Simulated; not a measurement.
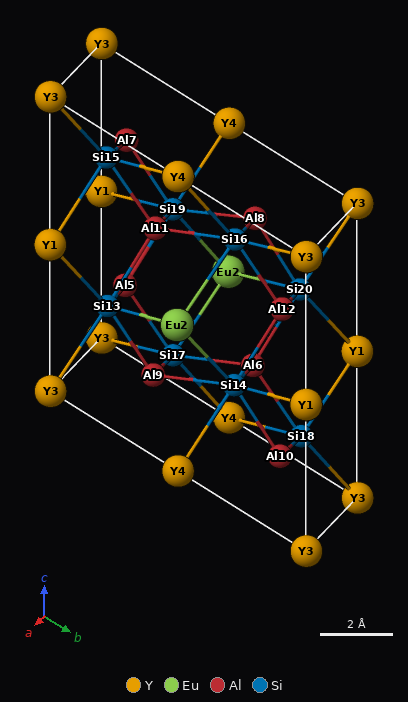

**Figure 1.** The starting structure (ball-and-stick view of the cell of the calculation, seen slightly off an axis; atoms are numbered from 1 in the order of the input). An atom can appear more than once, as a periodic image. Near neighbours in the periodic cell (some may lie outside the picture): Y has 6 Si at 2.96 to 3.04 Å; Eu has 6 Si at 2.94 to 3.02 Å; Al has 4 Si at 2.44 to 2.61 Å; Si has 4 Al at 2.44 to 2.61 Å, 1 Eu at 2.94 to 3.02 Å and 2 Y at 2.96 to 3.04 Å; Si has 4 Al at 2.48 to 2.54 Å and 3 Y at 2.98 to 3.04 Å.

# Geometry relaxation, with input and output: EuY$_{3}$Al$_{8}$Si$_{8}$ (part 1 of 3)

The run: geometry relaxation of EuY$_{3}$Al$_{8}$Si$_{8}$ (20 atoms in the cell). Method and program: DFT PBE, scalar-relativistic, plane waves, PAW, spin-polarised.

The structure derives from an entry of the Crystallography Open Database. It belongs to a series of runs on one base structure; here: 1 Eu, 3 Y on the 4 sites of Eu, cell and atoms relaxed. Figures and captions count atoms from 1; the log counts them from 0 in places.

Input:
```yaml
crystal:
  lattice:
    - [0.0, 0.0, -6.6813629301]
    - [4.2050460973, -7.2833535005, 0.0]
    - [-8.4100922048, 5.9e-09, 0.0]
  atoms:
    - { symbol: "Y", position: [0.0022166394, 0.0022079799, 0.498411574] }
    - { symbol: Eu, position: [-0.0003967792, 0.4972205324, 0.4942447457], spin: 6.0 }
    - { symbol: "Y", position: [0.0015336297, 0.0031176503, 1.0011601781] }
    - { symbol: "Y", position: [0.0003550445, 0.5013269538, 1.0005770008] }
    - { symbol: Al, position: [0.363862987, 0.166467157, 0.3342509771] }
    - { symbol: Al, position: [0.3667323975, 0.6667537702, 0.3345478625] }
    - { symbol: Al, position: [0.3620512054, 0.1722592953, 0.8299771535] }
    - { symbol: Al, position: [0.3667285456, 0.6752929392, 0.8387159559] }
    - { symbol: Al, position: [0.6335795901, 0.330468054, 0.1674024138] }
    - { symbol: Al, position: [0.6361496199, 0.8263751009, 0.1615676437] }
    - { symbol: Al, position: [0.6339097819, 0.3383363093, 0.6706217787] }
    - { symbol: Al, position: [0.6369211773, 0.8346018346, 0.6659989364] }
    - { symbol: Si, position: [0.7370915419, 0.1720651619, 0.3345074983] }
    - { symbol: Si, position: [0.7316468766, 0.6658791994, 0.3330119343] }
    - { symbol: Si, position: [0.7334538857, 0.16743399, 0.83602076] }
    - { symbol: Si, position: [0.7371162412, 0.6706974487, 0.8314950743] }
    - { symbol: Si, position: [0.2596624912, 0.3330153088, 0.1683118832] }
    - { symbol: Si, position: [0.2632752694, 0.8349826723, 0.1667623264] }
    - { symbol: Si, position: [0.2666998863, 0.3331405529, 0.665393907] }
    - { symbol: Si, position: [0.2662229572, 0.8298720214, 0.6629369608] }
basis:
  ecutwfc: 420
kpoints:
  mp_grid: { grid: [4, 3, 3] }
hamiltonian:
  xc: pbe
scf:
  occupations: { method: gaussian, width: 0.05 }
  lower_state_search: "off"
output:
  forces: true
  stress: true
  eigenvalues: true
  populations: true
  hubbard: { sites: [{ species: Eu, l: f }] }
  write_density: true
  write_potential: true
  elf: true
  volumetric_format: npy
magnetization:
  spin_polarized: true
relax:
  adjacent_minimum: "off"
  f_tol: 0.03
  max_steps: 45
  cell: { stress_tol: 0.2 }
checkpoint:
  read: start.run
  write: ck
  compress: false
  write_wavefunctions: false
  write_every: 100000
```

Run on 8 threads of Intel Xeon (Granite Rapids), 32 GiB of memory available, shared host.

Launch command:
```bash
dft run input.yaml --threads 8 --pin off --max-ram 14336MiB --backend cpu --events-out ev --progress --plain --runs-dir out
```

Log:
```
Eu: projections on atomic orbitals take those of the free atom [Kr 4d10] 4f7 5s2 5p6 5d0 6s2, of charge +0.00 (hamiltonian.pseudopotentials.projection_atoms); the dataset's partial waves leave at most 1.0e-3 of an orbital's norm unspanned inside its sphere
Engine: dft, x86_64-unknown-linux-gnu
Pseudopotentials: kind: paw
Pseudopotential: Y, paw, valence charge 11, recommended cutoff 420 eV (normal), Y.paw
Pseudopotential: Eu, paw, valence charge 17, recommended cutoff 420 eV (normal), Eu.paw
Pseudopotential: Al, paw, valence charge 3, recommended cutoff 420 eV (normal), Al.paw
Pseudopotential: Si, paw, valence charge 4, recommended cutoff 420 eV (normal), Si.paw
Functional definition: PBE
  parameter kappa = 0.804
  parameter beta = 0.06672455060314922
  exchange = pbe_x(kappa = kappa, mu = beta*pi^2/3)
  correlation = pbe_c(beta = beta)
Crystal: 20 atoms, lattice volume = 409.258 Å³
Basis set: ecut = 420 eV, 7937 PW (Γ), exchange–correlation on 90×120×120 points (8 copies of the dense FFT grid, shifted against one another)
Bands: 76, of which v1, the nominal top of the filled ones, is band 53 counted from 1 (52 counted from 0)
Symmetry: 1 space group operations
Space group: P1 (ITA 1), of the structure as read, at distance tolerance 7.4e-5 Å
Magnetic group: BNS 1.1 (UNI 1), of the structure as read, at distance tolerance 7.4e-5 Å
k-points: 19 of 36 (time reversal used)
Non-local potential: Y, projectors of the file, l = 0: 3, l = 1: 2, l = 2: 2, l = 3: 1
Non-local potential: Eu, projectors of the file, l = 0: 3, l = 1: 2, l = 2: 2, l = 3: 3
Non-local potential: Al, projectors of the file, l = 0: 2, l = 1: 2, l = 2: 1
Non-local potential: Si, projectors of the file, l = 0: 2, l = 1: 2, l = 2: 2
PAW form: soft (Blöchl's): semilocal exchange-correlation on the pseudo side does not see the compensation charge
PAW one-centre angular grid: Y, 590 points (default); XC on 64 Gauss nodes
PAW one-centre angular grid: Eu, 590 points (default); XC on 64 Gauss nodes
PAW one-centre angular grid: Al, 110 points (default); XC on 64 Gauss nodes
PAW one-centre angular grid: Si, 110 points (default); XC on 64 Gauss nodes
Initial density: read from a saved state, or passed on in memory by an earlier SCF of this step, an earlier step, the calling program or the single point that the run made first
Stability of the state it starts from, as read at its close in the collinear treatment: not read negative (Ritz values of 1 − χ₀K, real part plus size of imaginary part, from 0.54 to 0.84, by its mixing steps under no symmetry); its run was given moments
Starting moments: Σ|m| = 6 μB on 1 of 20 sites; this step starts from the density that it was given
Initial wavefunctions: pseudopotential atomic-orbital guess
Functional: x = pbe(κ = 0.804, μ = 0.2195149727645171), c = pbe(β = 0.06672455060314922)
iter 1 solved again at ethr=2.12e-3 eV; its pass at ethr=3.10e-3 eV (dr2=2.25e0 eV) is discarded
SCF iter   1: F=—  HF=-29706.833275 eV  |F-HF|=—  |Δ(HF+E_count)|=         —  Δρ=1.29e-2 (↑1.29e-2 ↓5.36e-3)  dr2=2.17e0  dr2_m=1.50e-1  M=7.012 μB ∫|m|=7.460 μB  β_m=0.30  ethr=2.12e-3  ⟨swp⟩=1.6  Hψ=16906  notcnv=0
preconditioner: auto → Kerker (q_TF=auto, 2.178 Å⁻¹)  [metal: Δε(μ)=0.005 eV  Ē_g=6.210 eV  σ=0.050 eV  W_gap=0.06  n_scr=70 (ndim 8)  ℏωp=15.8 eV  f_vac=0.000  D(μ)=8.37/eV (n_scr^D=46)]
spin=Collinear: Kerker preconditioning applied to the charge; magnetization (m = ρ↑ − ρ↓) channel mixes plain (no charge-response kernel on spin).
SCF iter   2: F=—  HF=-29706.673929 eV  |F-HF|=—  |Δ(HF+E_count)|=   1.59e-1  Δρ=1.29e-2 (↑1.29e-2 ↓3.96e-3)  dr2=1.28e0  dr2_m=1.48e-1  M=6.781 μB ∫|m|=7.140 μB  β_m=0.25  ethr=2.04e-3  ⟨swp⟩=2.6  Hψ=5678  notcnv=0  defer=77
SCF iter   3: F=—  HF=-29706.628506 eV  |F-HF|=—  |Δ(HF+E_count)|=   4.54e-2  Δρ=7.74e-3 (↑7.74e-3 ↓3.58e-3)  dr2=8.86e-1  dr2_m=5.36e-2  M=7.028 μB ∫|m|=7.380 μB  β_m=0.22  ethr=1.21e-3  ⟨swp⟩=2.0  Hψ=3217  notcnv=0  defer=244
SCF iter   4: F=—  HF=-29706.534384 eV  |F-HF|=—  |Δ(HF+E_count)|=   9.41e-2  Δρ=2.81e-3 (↑2.81e-3 ↓2.10e-3)  dr2=2.29e-1  dr2_m=6.45e-3  M=7.023 μB ∫|m|=7.302 μB  β_m=0.39  ethr=8.36e-4  ⟨swp⟩=2.0  Hψ=2577  notcnv=0  defer=307
SCF iter   5: F=—  HF=-29706.504080 eV  |F-HF|=—  |Δ(HF+E_count)|=   3.03e-2  Δρ=1.70e-3 (↑1.70e-3 ↓5.17e-4)  dr2=1.84e-2  dr2_m=2.75e-3  M=7.005 μB ∫|m|=7.236 μB  β_m=0.70  ethr=2.16e-4  ⟨swp⟩=2.3  Hψ=3902  notcnv=0  defer=501
SCF iter   6: F=—  HF=-29706.503966 eV  |F-HF|=—  |Δ(HF+E_count)|=   1.14e-4  Δρ=1.04e-3 (↑1.04e-3 ↓1.81e-4)  dr2=5.79e-3  dr2_m=9.46e-4  M=7.013 μB ∫|m|=7.238 μB  β_m=0.71  ethr=1.73e-5  ⟨swp⟩=2.0  Hψ=3194  notcnv=0  defer=510
SCF iter   7: F=—  HF=-29706.503752 eV  |F-HF|=—  |Δ(HF+E_count)|=   2.14e-4  Δρ=4.46e-4 (↑4.46e-4 ↓5.50e-5)  dr2=1.02e-3  dr2_m=1.91e-4  M=7.032 μB ∫|m|=7.256 μB  β_m=0.85  ethr=5.46e-6  ⟨swp⟩=1.5  Hψ=2475  notcnv=0  defer=510
SCF iter   8: F=—  HF=-29706.503740 eV  |F-HF|=—  |Δ(HF+E_count)|=   1.22e-5  Δρ=6.67e-5 (↑6.67e-5 ↓2.38e-5)  dr2=3.10e-5  dr2_m=5.48e-6  M=7.028 μB ∫|m|=7.252 μB  β_m=0.74  ethr=9.66e-7  ⟨swp⟩=1.9  Hψ=2460  notcnv=0  defer=510
SCF iter   9: F=—  HF=-29706.503480 eV  |F-HF|=—  |Δ(HF+E_count)|=   2.60e-4  Δρ=2.63e-5 (↑2.63e-5 ↓9.30e-6)  dr2=6.54e-6  dr2_m=6.96e-7  M=7.028 μB ∫|m|=7.252 μB  β_m=0.87  ethr=2.93e-8  ⟨swp⟩=2.2  Hψ=3927  notcnv=0  defer=559
SCF iter  10: F=—  HF=-29706.503480 eV  |F-HF|=—  |Δ(HF+E_count)|=   3.12e-7  Δρ=2.82e-6 (↑2.75e-6 ↓2.82e-6)  dr2=3.55e-7  dr2_m=2.29e-9  M=7.028 μB ∫|m|=7.252 μB  β_m=0.90  ethr=6.17e-9  ⟨swp⟩=2.4  Hψ=3613  notcnv=0  defer=559
iter 11 did not close the SCF: its close was put off until two iterations running show no level that it waits for move by more than its bar (scf_convergence_deferred on its scf_iter line)
SCF iter  11: F=-29706.503480 eV  HF=-29706.503480 eV  |F-HF|=2.61e-8  |Δ(HF+E_count)|=   1.26e-8  Δρ=2.49e-6 (↑2.49e-6 ↓9.16e-7)  dr2=5.31e-8  dr2_m=4.91e-9  M=7.028 μB ∫|m|=7.252 μB  β_m=0.95  ethr=9.43e-11  ⟨swp⟩=20.0  Hψ=24729  notcnv=0
iter 12 did not close the SCF: its close was put off until two iterations running show no level that it waits for move by more than its bar (scf_convergence_deferred on its scf_iter line)
SCF iter  12: F=-29706.503480 eV  HF=-29706.503480 eV  |F-HF|=6.32e-9  |Δ(HF+E_count)|=   3.75e-9  Δρ=9.33e-7 (↑9.33e-7 ↓1.50e-7)  dr2=4.71e-9  dr2_m=8.09e-10  M=7.028 μB ∫|m|=7.252 μB  β_m=0.95  ethr=5.01e-11  ⟨swp⟩=6.5  Hψ=15972  notcnv=0
SCF iter  13: F=-29706.503480 eV  HF=-29706.503480 eV  |F-HF|=6.55e-11  |Δ(HF+E_count)|=  3.27e-10  Δρ=1.63e-7 (↑1.63e-7 ↓5.89e-8)  dr2=1.26e-10  dr2_m=2.92e-11  M=7.028 μB ∫|m|=7.252 μB  ethr=4.45e-12  ⟨swp⟩=5.7  Hψ=13435  notcnv=0
SCF 1 converged in 13 iterations: F = -29706.503480 eV  dr2 = 1.26e-10
  greatest PAW one-centre occupation: 1.000 electrons in one spin orbital (limit 2), on the Eu atom at site 1 (counted from 0), in its partial waves of l = 0
relax step   1: F+E_penalty+E_count = -29706.50347998 eV  Δ(F+E_penalty+E_count) = +0.000e0 eV  max|allowed force component| = 6.713e-1 eV/Å  Δτ_max = 0.0000 Å  P = +0.474 GPa  Ω = 409.258 Å³  (13 SCF iters, accepted)
Crystal: 20 atoms, lattice volume = 403.027 Å³
Basis set: ecut = 420 eV, 7833 PW (Γ), exchange–correlation on 90×120×120 points (8 copies of the dense FFT grid, shifted against one another)
Initial density: handed on by an earlier stage of this run
Initial wavefunctions: those handed on with the density
iter 1 solved again at ethr=6.64e-4 eV; its pass at ethr=3.10e-3 eV (dr2=7.04e-1 eV) is discarded
SCF iter   1: F=—  HF=-29705.265390 eV  |F-HF|=—  |Δ(HF+E_count)|=         —  Δρ=2.67e-2 (↑2.67e-2 ↓2.40e-2)  dr2=7.07e-1  dr2_m=2.34e0  M=7.051 μB ∫|m|=7.244 μB  β_m=0.30  ethr=6.64e-4  ⟨swp⟩=3.6  Hψ=17890  notcnv=0  defer=1
preconditioner: auto → Kerker (q_TF=auto, 2.184 Å⁻¹)  [metal: Δε(μ)=0.055 eV  Ē_g=6.203 eV  σ=0.050 eV  W_gap=0.47  n_scr=70 (ndim 8)  ℏωp=15.9 eV  f_vac=0.000  D(μ)=6.91/eV (n_scr^D=32)]
spin=Collinear: Kerker preconditioning applied to the charge; magnetization (m = ρ↑ − ρ↓) channel mixes plain (no charge-response kernel on spin).
SCF iter   2: F=—  HF=-29705.981450 eV  |F-HF|=—  |Δ(HF+E_count)|=   7.16e-1  Δρ=2.00e-2 (↑2.00e-2 ↓1.76e-2)  dr2=3.72e-1  dr2_m=1.28e0  M=7.102 μB ∫|m|=7.297 μB  β_m=0.65  ethr=6.64e-4  ⟨swp⟩=3.6  Hψ=5977  notcnv=0  defer=34
SCF iter   3: F=—  HF=-29710.401680 eV  |F-HF|=—  |Δ(HF+E_count)|=    4.42e0  Δρ=2.77e-1 (↑2.77e-1 ↓8.84e-3)  dr2=3.86e2  dr2_m=7.06e1  M=1.066 μB ∫|m|=1.316 μB  β_m=0.34  ethr=3.51e-4  ⟨swp⟩=5.0  Hψ=8665  notcnv=0  defer=336  recentre
SCF iter   4: F=—  HF=-29706.705022 eV  |F-HF|=—  |Δ(HF+E_count)|=    3.70e0  Δρ=7.29e-3 (↑7.29e-3 ↓8.72e-4)  dr2=2.56e-1  dr2_m=4.73e-2  M=7.110 μB ∫|m|=7.323 μB  β_m=0.57  ethr=3.51e-4  ⟨swp⟩=4.4  Hψ=5965  notcnv=0  defer=485
SCF iter   5: F=—  HF=-29706.693176 eV  |F-HF|=—  |Δ(HF+E_count)|=   1.18e-2  Δρ=5.89e-3 (↑5.89e-3 ↓4.33e-4)  dr2=1.75e-1  dr2_m=3.13e-2  M=7.099 μB ∫|m|=7.306 μB  β_m=0.78  ethr=2.42e-4  ⟨swp⟩=1.8  Hψ=2976  notcnv=0  defer=484
SCF iter   6: F=—  HF=-29706.689768 eV  |F-HF|=—  |Δ(HF+E_count)|=   3.41e-3  Δρ=5.16e-3 (↑5.16e-3 ↓1.78e-4)  dr2=1.38e-1  dr2_m=2.43e-2  M=7.093 μB ∫|m|=7.298 μB  β_m=0.59  ethr=1.65e-4  ⟨swp⟩=1.0  Hψ=2337  notcnv=0  defer=484
SCF iter   7: F=—  HF=-29706.685678 eV  |F-HF|=—  |Δ(HF+E_count)|=   4.09e-3  Δρ=4.31e-3 (↑4.31e-3 ↓1.53e-4)  dr2=9.72e-2  dr2_m=1.71e-2  M=7.087 μB ∫|m|=7.289 μB  β_m=0.37  ethr=1.30e-4  ⟨swp⟩=1.1  Hψ=2342  notcnv=0  defer=484
SCF iter   8: F=—  HF=-29706.682388 eV  |F-HF|=—  |Δ(HF+E_count)|=   3.29e-3  Δρ=3.37e-3 (↑3.37e-3 ↓1.23e-4)  dr2=6.02e-2  dr2_m=1.06e-2  M=7.080 μB ∫|m|=7.280 μB  β_m=0.20  ethr=9.17e-5  ⟨swp⟩=1.1  Hψ=2339  notcnv=0  defer=484
SCF iter   9: F=—  HF=-29706.681528 eV  |F-HF|=—  |Δ(HF+E_count)|=   8.60e-4  Δρ=3.03e-3 (↑3.03e-3 ↓1.14e-4)  dr2=4.90e-2  dr2_m=8.48e-3  M=7.078 μB ∫|m|=7.277 μB  β_m=0.11  ethr=5.67e-5  ⟨swp⟩=1.0  Hψ=2337  notcnv=0  defer=484
SCF iter  10: F=—  HF=-29706.681903 eV  |F-HF|=—  |Δ(HF+E_count)|=   3.75e-4  Δρ=3.16e-3 (↑3.16e-3 ↓1.23e-4)  dr2=5.33e-2  dr2_m=9.35e-3  M=7.078 μB ∫|m|=7.277 μB  β_m=0.03  ethr=4.62e-5  ⟨swp⟩=1.0  Hψ=2337  notcnv=0  defer=484
SCF iter  11: F=—  HF=-29706.678958 eV  |F-HF|=—  |Δ(HF+E_count)|=   2.94e-3  Δρ=1.35e-3 (↑1.35e-3 ↓1.58e-4)  dr2=1.33e-2  dr2_m=1.71e-3  M=7.059 μB ∫|m|=7.254 μB  β_m=0.03  ethr=4.62e-5  ⟨swp⟩=2.0  Hψ=2652  notcnv=0  defer=484
SCF iter  12: F=—  HF=-29706.678110 eV  |F-HF|=—  |Δ(HF+E_count)|=   8.48e-4  Δρ=8.02e-4 (↑8.02e-4 ↓1.08e-4)  dr2=3.10e-3  dr2_m=5.24e-4  M=7.037 μB ∫|m|=7.235 μB  β_m=0.16  ethr=1.25e-5  ⟨swp⟩=1.7  Hψ=2914  notcnv=0  defer=503
SCF iter  13: F=—  HF=-29706.677914 eV  |F-HF|=—  |Δ(HF+E_count)|=   1.96e-4  Δρ=7.64e-5 (↑7.19e-5 ↓7.64e-5)  dr2=1.92e-4  dr2_m=5.98e-6  M=7.049 μB ∫|m|=7.247 μB  β_m=0.58  ethr=2.92e-6  ⟨swp⟩=1.5  Hψ=2472  notcnv=0  defer=503
SCF iter  14: F=—  HF=-29706.677944 eV  |F-HF|=—  |Δ(HF+E_count)|=   3.07e-5  Δρ=1.60e-4 (↑1.60e-4 ↓3.08e-5)  dr2=1.34e-4  dr2_m=2.23e-5  M=7.049 μB ∫|m|=7.249 μB  β_m=0.60  ethr=1.81e-7  ⟨swp⟩=2.1  Hψ=4182  notcnv=0  defer=547
iter 15 did not close the SCF: its close was put off until two iterations running show no level that it waits for move by more than its bar (scf_convergence_deferred on its scf_iter line)
SCF iter  15: F=-29706.677936 eV  HF=-29706.677936 eV  |F-HF|=5.30e-7  |Δ(HF+E_count)|=   7.78e-6  Δρ=1.12e-5 (↑1.12e-5 ↓1.06e-5)  dr2=1.82e-6  dr2_m=2.34e-7  M=7.052 μB ∫|m|=7.252 μB  β_m=0.74  ethr=1.89e-9  ⟨swp⟩=22.0  Hψ=30808  notcnv=0
iter 16 did not close the SCF: its close was put off until two iterations running show no level that it waits for move by more than its bar (scf_convergence_deferred on its scf_iter line)
SCF iter  16: F=-29706.677937 eV  HF=-29706.677937 eV  |F-HF|=2.64e-7  |Δ(HF+E_count)|=   3.17e-7  Δρ=8.10e-6 (↑8.10e-6 ↓2.96e-6)  dr2=4.07e-7  dr2_m=6.18e-8  M=7.052 μB ∫|m|=7.253 μB  β_m=0.87  ethr=1.72e-9  ⟨swp⟩=9.4  Hψ=20413  notcnv=0
SCF iter  17: F=-29706.677937 eV  HF=-29706.677937 eV  |F-HF|=4.04e-8  |Δ(HF+E_count)|=   2.30e-8  Δρ=2.72e-6 (↑2.72e-6 ↓5.22e-7)  dr2=4.75e-8  dr2_m=6.42e-9  M=7.052 μB ∫|m|=7.254 μB  ethr=3.84e-10  ⟨swp⟩=9.0  Hψ=19589  notcnv=0
SCF 2 converged in 17 iterations: F = -29706.677937 eV  dr2 = 4.75e-8
[... from here on the iterations of each SCF are left out, up to the last one ...]
relax step   2: F+E_penalty+E_count = -29706.67793676 eV  Δ(F+E_penalty+E_count) = -1.745e-1 eV  max|allowed force component| = 3.329e-1 eV/Å  Δτ_max = 0.1305 Å  P = +1.095 GPa  Ω = 403.027 Å³  energy of the carried Pulay correction = +1.227e-3 eV  (17 SCF iters, dr2 threshold 2.00e-6 eV, accepted)
```

Run time: the PBE cell relaxation behind this (20 atoms in its input) needed 99 s of wall time on 8 threads of Intel Xeon 6975P-C (Granite Rapids). The machine was shared, so the time is rough. The program was a development build.
